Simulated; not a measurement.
**Run report: CH6NPS, molecular dynamics (part 1 of 2)**

System: CH6NPS.
Method: RKS revPBE/6-31G*.

The geometry comes from this level: PBE0-D4/def2-TZVP. Figures and captions count atoms from 1; the log counts them from 0 in places.

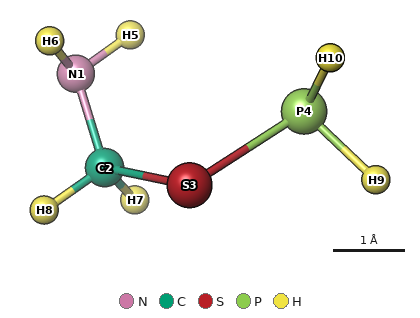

*The starting structure (ball-and-stick view, seen at a tilt; atoms are numbered from 1 in the order of the input).*

Bond lengths as drawn: C–H 1.09 Å, C–N 1.42 Å, C–S 1.86 Å, H–N 1.01 Å, H–P 1.42 Å and P–S 2.10 Å.

Input:
```yaml
crystal:
  periodic: [false, false, false]
  atoms:
    - {symbol: N, position_ang: [-1.166073, -0.782566, -0.952150]}
    - {symbol: C, position_ang: [-0.212364, -1.180298, 0.025789]}
    - {symbol: S, position_ang: [0.247365, 0.051001, 1.336532]}
    - {symbol: P, position_ang: [1.111194, 1.503531, 0.091120]}
    - {symbol: H, position_ang: [-0.799312, -0.048442, -1.545239]}
    - {symbol: H, position_ang: [-2.021789, -0.450091, -0.526660]}
    - {symbol: H, position_ang: [0.708144, -1.495946, -0.464860]}
    - {symbol: H, position_ang: [-0.591674, -2.022176, 0.608727]}
    - {symbol: H, position_ang: [2.321594, 1.716738, 0.799764]}
    - {symbol: H, position_ang: [0.486016, 2.657050, 0.629979]}
basis:
  gaussian: {orbitals: "6-31G*"}
hamiltonian: {xc: {name: revPBE}}
md: {timestep: 1 fs, n_steps: 20, ensemble: nvt_nose_hoover, temperature: 300, initial_velocities: maxwell_boltzmann, seed: 201}
```

Machine: 2 threads of Arm Neoverse V1, 23 GiB of memory available, shared host.

Launch command:
```bash
dft run in.yaml --threads 2 --pin off --events-out ev --progress --plain --max-ram 4352MiB
```

The program's output:
```
Functional definition: revPBE
  name "revPBE"
  cite "Zhang & Yang, Phys. Rev. Lett. 80, 890 (1998) doi:10.1103/PhysRevLett.80.890"
  cite "Perdew, Burke & Ernzerhof, Phys. Rev. Lett. 77, 3865 (1996) doi:10.1103/PhysRevLett.77.3865"
  parameter kappa = 1.245
  parameter beta = 0.06672455060314922
  exchange = pbe_x(kappa = kappa, mu = beta*pi^2/3)
  correlation = pbe_c(beta = beta)
1039 factors; their error is unknown
mean field evaluation 1: about -22736.8868 eV, gradient 5.4e1 eV
mean field evaluation 2: about -22677.2568 eV, gradient 1.2e2 eV
mean field evaluation 4: about -22743.0640 eV, gradient 9.2e0 eV
mean field evaluation 8: about -22743.2985 eV, gradient 9.0e-2 eV
mean field evaluation 16: about -22743.2429 eV, gradient 1.8e-4 eV
mean field -22743.24294971 eV, -835.7987624782 hartree, gradient 3.1e-5 eV, S^2 0.000000; 0 other end points of the search recorded, 0 dependent functions left out
the calculation of the forces begins
reference -22743.24298687 eV, -835.7987638436 hartree; 25, 25 occupied and 55, 55 virtual orbitals, 1039 factors
md step     0: t =     0.00 fs  T =   300.0 K  F+E_penalty+E_count = -22743.24294971 eV  E_kin = 0.310224 eV  conserved = -22742.93272572 eV  (28 SCF iters)
these checks for a lower state are left out or cut short: starts, cluster_reference, orbital_swaps, neighbouring_geometries, increment
1039 factors; their error is unknown
mean field -22743.20551573 eV, -835.7973868048 hartree, gradient 2.0e-5 eV, S^2 0.000000; 0 other end points of the search recorded, 0 dependent functions left out
[... from here on the field's lines of each further geometry are left out, up to the last ...]
md step     1: t =     1.00 fs  T =   267.7 K  F+E_penalty+E_count = -22743.20551573 eV  E_kin = 0.276862 eV  conserved = -22742.92865482 eV  (30 SCF iters)
md step     2: t =     2.00 fs  T =   238.9 K  F+E_penalty+E_count = -22743.17309634 eV  E_kin = 0.246991 eV  conserved = -22742.92611249 eV  (30 SCF iters)
md step     3: t =     3.00 fs  T =   245.2 K  F+E_penalty+E_count = -22743.18205964 eV  E_kin = 0.253573 eV  conserved = -22742.92850918 eV  (29 SCF iters)
md step     4: t =     4.00 fs  T =   259.6 K  F+E_penalty+E_count = -22743.19962542 eV  E_kin = 0.268485 eV  conserved = -22742.93118817 eV  (29 SCF iters)
md step     5: t =     5.00 fs  T =   247.0 K  F+E_penalty+E_count = -22743.18588383 eV  E_kin = 0.255415 eV  conserved = -22742.93054954 eV  (29 SCF iters)
md step     6: t =     6.00 fs  T =   212.1 K  F+E_penalty+E_count = -22743.14747303 eV  E_kin = 0.219379 eV  conserved = -22742.92821426 eV  (29 SCF iters)
md step     7: t =     7.00 fs  T =   184.5 K  F+E_penalty+E_count = -22743.11765750 eV  E_kin = 0.190824 eV  conserved = -22742.92699854 eV  (30 SCF iters)
md step     8: t =     8.00 fs  T =   180.4 K  F+E_penalty+E_count = -22743.11426593 eV  E_kin = 0.186573 eV  conserved = -22742.92791393 eV  (30 SCF iters)
md step     9: t =     9.00 fs  T =   188.0 K  F+E_penalty+E_count = -22743.12377421 eV  E_kin = 0.194413 eV  conserved = -22742.92965451 eV  (30 SCF iters)
md step    10: t =    10.00 fs  T =   185.7 K  F+E_penalty+E_count = -22743.12146141 eV  E_kin = 0.192015 eV  conserved = -22742.92982644 eV  (30 SCF iters)
md step    11: t =    11.00 fs  T =   172.5 K  F+E_penalty+E_count = -22743.10607095 eV  E_kin = 0.178396 eV  conserved = -22742.92815289 eV  (32 SCF iters)
md step    12: t =    12.00 fs  T =   169.7 K  F+E_penalty+E_count = -22743.10225543 eV  E_kin = 0.175534 eV  conserved = -22742.92730849 eV  (32 SCF iters)
md step    13: t =    13.00 fs  T =   188.5 K  F+E_penalty+E_count = -22743.12278053 eV  E_kin = 0.194896 eV  conserved = -22742.92860156 eV  (32 SCF iters)
md step    14: t =    14.00 fs  T =   211.8 K  F+E_penalty+E_count = -22743.14871466 eV  E_kin = 0.219068 eV  conserved = -22742.93052438 eV  (32 SCF iters)
md step    15: t =    15.00 fs  T =   215.0 K  F+E_penalty+E_count = -22743.15192022 eV  E_kin = 0.222373 eV  conserved = -22742.93060959 eV  (32 SCF iters)
md step    16: t =    16.00 fs  T =   196.7 K  F+E_penalty+E_count = -22743.13077690 eV  E_kin = 0.203361 eV  conserved = -22742.92866905 eV  (31 SCF iters)
md step    17: t =    17.00 fs  T =   180.6 K  F+E_penalty+E_count = -22743.11257691 eV  E_kin = 0.186754 eV  conserved = -22742.92726451 eV  (32 SCF iters)
md step    18: t =    18.00 fs  T =   185.0 K  F+E_penalty+E_count = -22743.11767726 eV  E_kin = 0.191351 eV  conserved = -22742.92796625 eV  (30 SCF iters)
md step    19: t =    19.00 fs  T =   202.3 K  F+E_penalty+E_count = -22743.13679024 eV  E_kin = 0.209234 eV  conserved = -22742.92942063 eV  (31 SCF iters)
the calculation of the forces begins
reference -22743.14947591 eV, -835.7953273794 hartree; 25, 25 occupied and 55, 55 virtual orbitals, 1039 factors
1039 factors; their error is unknown
mean field evaluation 192: about -22743.2075 eV, gradient 7.3e-2 eV
mean field -22743.14943853 eV, -835.7953260055 hartree, gradient 2.8e-5 eV, S^2 0.000000; 1 other end points of the search recorded, 0 dependent functions left out
the calculation of the forces begins
reference -22743.14947591 eV, -835.7953273794 hartree; 25, 25 occupied and 55, 55 virtual orbitals, 1039 factors
md step    20: t =    20.00 fs  T =   214.5 K  F+E_penalty+E_count = -22743.14943853 eV  E_kin = 0.221827 eV  conserved = -22742.92973301 eV  (30 SCF iters)
```

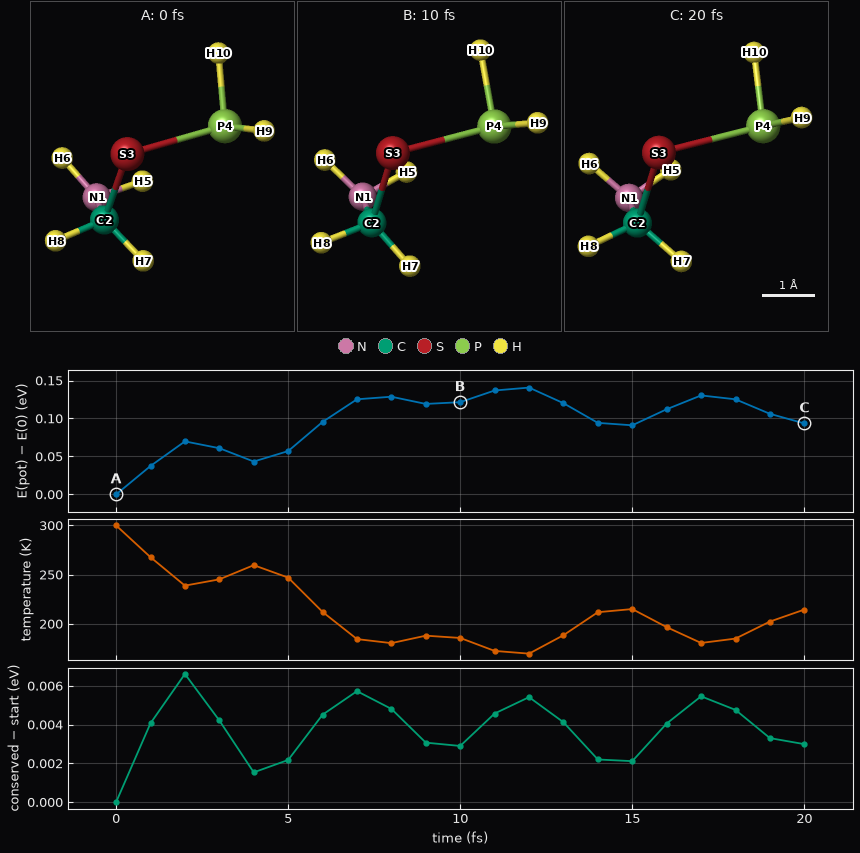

*Frames of the molecular dynamics (ball-and-stick, seen at a tilt) above the curves, on which the letters mark them.*

The trajectory kept here has 21 frames over 20 fs. The temperature starts at 300 K, ranges from 170 to 300 K and averages 193 K over the second half. The potential energy ends 0.094 eV above its first value. The conserved quantity stays within 0.0066 eV. After an unweighted best fit of the last frame on the first, the root-mean-square displacement is 0.15 Å.

```
Total energy: -22743.14947591 eV, -835.7953273794 hartree
Atom 0 at    -1.206005    -0.809565    -0.974913 Å, force    -0.415650    -0.749388     0.457411 eV/Å
Atom 1 at    -0.229057    -1.241641    -0.042155 Å, force     1.351673    -0.274945     0.471135 eV/Å
Atom 2 at     0.222657     0.040433     1.396979 Å, force     0.327678     0.217830    -0.727373 eV/Å
Atom 3 at     1.167987     1.544976     0.062441 Å, force     0.174285    -0.172612     0.885754 eV/Å
Atom 4 at    -0.937684     0.080030    -1.356841 Å, force     0.335917     0.784151    -0.659528 eV/Å
Atom 5 at    -2.039707    -0.627859    -0.421606 Å, force    -0.668534     0.106157    -0.087172 eV/Å
Atom 6 at     0.754258    -1.460274    -0.548475 Å, force    -0.736756     0.059006     0.381452 eV/Å
Atom 7 at    -0.578915    -2.131022     0.538691 Å, force     0.212205     0.396037    -0.337385 eV/Å
Atom 8 at     2.299816     1.972158     0.912401 Å, force    -0.545196    -0.363560    -0.363787 eV/Å
Atom 9 at     0.399729     2.692828     0.462140 Å, force    -0.035622    -0.002677    -0.020507 eV/Å
Dipole moment:    -0.087176     0.145407    -0.096779 e Å
```

Trajectory as extended XYZ (Å, eV, eV/Å), 21 frames, from step=0 to step=20:
```
10
Properties=species:S:1:pos:R:3:forces:R:3 step=0 time_fs=0.0 energy=-22743.24295 temperature=300.0
N    -1.1661   -0.7826   -0.9522   -0.1450  -0.5858  -0.4330
C    -0.2124   -1.1803    0.0258   -0.0447  -0.2015  -0.1614
S     0.2474    0.0510    1.3365   -0.0273   0.0346   1.0810
P     1.1112    1.5035    0.0911    0.1493   0.1693  -0.6547
H    -0.7993   -0.0484   -1.5452    0.1791   0.4024  -0.3269
H    -2.0218   -0.4501   -0.5267   -0.4658   0.2107   0.2391
H     0.7081   -1.4959   -0.4649    0.3021  -0.1567  -0.2209
H    -0.5917   -2.0222    0.6087   -0.1470  -0.3101   0.1901
H     2.3216    1.7167    0.7998    0.3188   0.1119   0.1662
H     0.4860    2.6570    0.6300   -0.1196   0.3252   0.1206
10
Properties=species:S:1:pos:R:3:forces:R:3 step=1 time_fs=1.0 energy=-22743.20552 temperature=267.7
N    -1.1717   -0.7810   -0.9554    0.0011  -1.1476   0.0399
C    -0.2044   -1.1859    0.0259   -0.8916   0.4019  -0.1631
S     0.2451    0.0507    1.3389    0.0477   0.0148   0.9549
P     1.1138    1.5055    0.0901    0.6029  -0.2365  -0.6572
H    -0.8188   -0.0398   -1.5240    0.4852   0.8563  -0.7354
H    -2.0287   -0.4547   -0.5345   -0.5548   0.1705   0.3998
H     0.6947   -1.5069   -0.4568    0.9213  -0.2842  -0.5684
H    -0.5875   -2.0187    0.6002   -0.2868  -0.5656   0.3933
H     2.3398    1.7421    0.7994    0.0040   0.0335   0.0230
H     0.4789    2.6298    0.6191   -0.3292   0.7570   0.3133
10
Properties=species:S:1:pos:R:3:forces:R:3 step=2 time_fs=2.0 energy=-22743.17310 temperature=238.9
N    -1.1772   -0.7803   -0.9587    0.0790  -1.2125   0.2505
C    -0.1972   -1.1911    0.0258   -1.4619   0.7288  -0.1685
S     0.2429    0.0504    1.3415    0.1227  -0.0104   0.8218
P     1.1166    1.5074    0.0889    0.9686  -0.4996  -0.6076
H    -0.8336   -0.0230   -1.5097    0.5623   0.8931  -0.7738
H    -2.0408   -0.4576   -0.5386   -0.3817   0.0531   0.4218
H     0.6900   -1.5205   -0.4541    1.2111  -0.3175  -0.7413
H    -0.5860   -2.0206    0.5955   -0.3369  -0.6341   0.4614
H     2.3580    1.7678    0.7993   -0.2938  -0.0469  -0.1046
H     0.4686    2.6098    0.6113   -0.4694   1.0460   0.4403
10
Properties=species:S:1:pos:R:3:forces:R:3 step=3 time_fs=3.0 energy=-22743.18206 temperature=245.2
N    -1.1828   -0.7804   -0.9618    0.1662  -0.7503   0.1680
C    -0.1912   -1.1958    0.0256   -1.5957   0.6632  -0.2513
S     0.2407    0.0500    1.3444    0.1959  -0.0382   0.6875
P     1.1196    1.5092    0.0874    1.1307  -0.5266  -0.4813
H    -0.8431    0.0023   -1.5029    0.3988   0.4473  -0.4430
H    -2.0567   -0.4600   -0.5386   -0.0248  -0.0986   0.3348
H     0.6969   -1.5372   -0.4586    0.9984  -0.1878  -0.6398
H    -0.5878   -2.0287    0.5951   -0.2703  -0.4798   0.3664
H     2.3734    1.7930    0.7982   -0.5276  -0.1200  -0.1916
H     0.4538    2.5997    0.6076   -0.4716   1.0908   0.4503
10
Properties=species:S:1:pos:R:3:forces:R:3 step=4 time_fs=4.0 energy=-22743.19963 temperature=259.6
N    -1.1882   -0.7810   -0.9648    0.2802  -0.0758  -0.0338
C    -0.1864   -1.1999    0.0252   -1.3926   0.3003  -0.4044
S     0.2385    0.0497    1.3475    0.2654  -0.0670   0.5550
P     1.1231    1.5108    0.0859    1.0484  -0.3157  -0.2843
H    -0.8487    0.0319   -1.5003    0.1328  -0.2150   0.0215
H    -2.0727   -0.4634   -0.5354    0.3590  -0.2293   0.2076
H     0.7134   -1.5556   -0.4691    0.4132   0.0693  -0.3270
H    -0.5921   -2.0413    0.5983   -0.1151  -0.1712   0.1557
H     2.3837    1.8171    0.7953   -0.6728  -0.1794  -0.2273
H     0.4345    2.6002    0.6083   -0.3185   0.8838   0.3371
10
Properties=species:S:1:pos:R:3:forces:R:3 step=5 time_fs=5.0 energy=-22743.18588 temperature=247.0
N    -1.1934   -0.7817   -0.9678    0.4213   0.4689  -0.1790
C    -0.1828   -1.2038    0.0245   -1.0914  -0.1400  -0.5653
S     0.2364    0.0493    1.3507    0.3301  -0.0951   0.4249
P     1.1268    1.5123    0.0842    0.7624   0.0368  -0.0620
H    -0.8530    0.0595   -1.4975   -0.0950  -0.7819   0.3915
H    -2.0854   -0.4690   -0.5302    0.6324  -0.3033   0.1021
H     0.7339   -1.5734   -0.4828   -0.2479   0.3486   0.0387
H    -0.5976   -2.0555    0.6029    0.0670   0.1698  -0.0848
H     2.3876    1.8394    0.7902   -0.7201  -0.2203  -0.2099
H     0.4121    2.6091    0.6122   -0.0589   0.5165   0.1438
10
Properties=species:S:1:pos:R:3:forces:R:3 step=6 time_fs=6.0 energy=-22743.14747 temperature=212.1
N    -1.1983   -0.7821   -0.9709    0.5999   0.7129  -0.1968
C    -0.1800   -1.2078    0.0233   -0.8638  -0.4723  -0.6912
S     0.2345    0.0490    1.3541    0.3895  -0.1202   0.2975
P     1.1308    1.5138    0.0825    0.3521   0.4016   0.1268
H    -0.8583    0.0796   -1.4909   -0.2181  -1.0881   0.5665
H    -2.0919   -0.4775   -0.5241    0.7212  -0.3100   0.0544
H     0.7519   -1.5879   -0.4961   -0.7586   0.5636   0.3325
H    -0.6024   -2.0681    0.6068    0.2177   0.4374  -0.2794
H     2.3847    1.8597    0.7830   -0.6681  -0.2385  -0.1418
H     0.3892    2.6229    0.6174    0.2282   0.1138  -0.0684
```

Timing: the run behind this (10 atoms in its input) took 33 s of wall time on 2 threads of Arm Neoverse V1. The machine was shared, so the time is rough. The program was a development build.
